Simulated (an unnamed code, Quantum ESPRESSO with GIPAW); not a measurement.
# Second-order quadrupolar lines: ¹⁷O in ZnH₂O₂

ZnH₂O₂ (space group P2₁2₁2₁, No. 19). GIPAW with PBEsol, as programmed for Quantum ESPRESSO, gave the shielding tensors, after the atoms had been relaxed in the given cell. The field gradients at the nuclei come from a PBEsol calculation by the unnamed code on the same atoms. ¹⁷O has spin 5/2. Drawn is its central transition under fast spinning, to second order in the quadrupolar coupling, with 1.8 ppm of broadening; dotted lines mark the isotropic shifts.

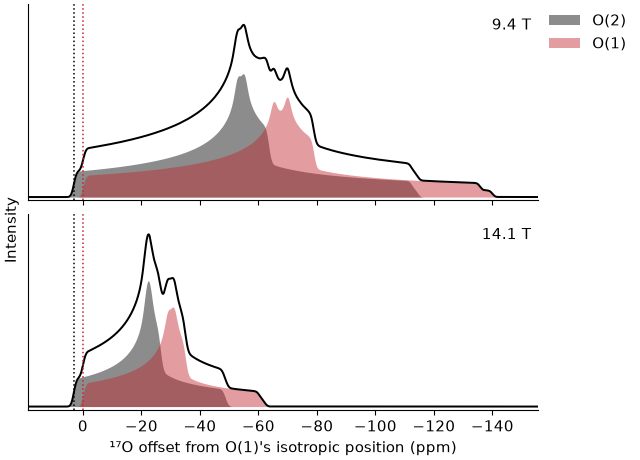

| site | neighbours | atoms in the computed cell | offset (ppm) | C_Q (MHz) | η |
| --- | --- | --- | --- | --- | --- |
| O(2) | the oxygen of a hydroxyl group | 4 | 3.1 | 4.47 | 0.96 |
| O(1) | the oxygen of a hydroxyl group | 4 | 0.0 | 4.90 | 0.93 |

Each site gives one such line: its steps and horns come from crystallites in all orientations, not from several sites. The second-order effect pulls the line to the right of its isotropic position, the centre of gravity of O(1) by 63.1 ppm at 9.4 T and by 28.0 ppm at 14.1 T. In ppm it falls with the square of the field, so the width shrinks by the same factor, 2.2.

Measured cost of this study's runs, whether or not they are used above (PBEsol, ZnH2O2, 20 atoms, k-mesh 5×5×3), on shared hosts:

| program | run | cutoff | hardware | wall time |
| --- | --- | --- | --- | --- |
| unnamed code | SCF and fields at the nuclei | 420 eV | 4 threads of Arm Neoverse V1 | 8.6 s |

Each time is that of one step. Some steps read the files of earlier runs, which need not all be listed here.

[This study's Quantum ESPRESSO runs used a patched development version (8.0dev).]
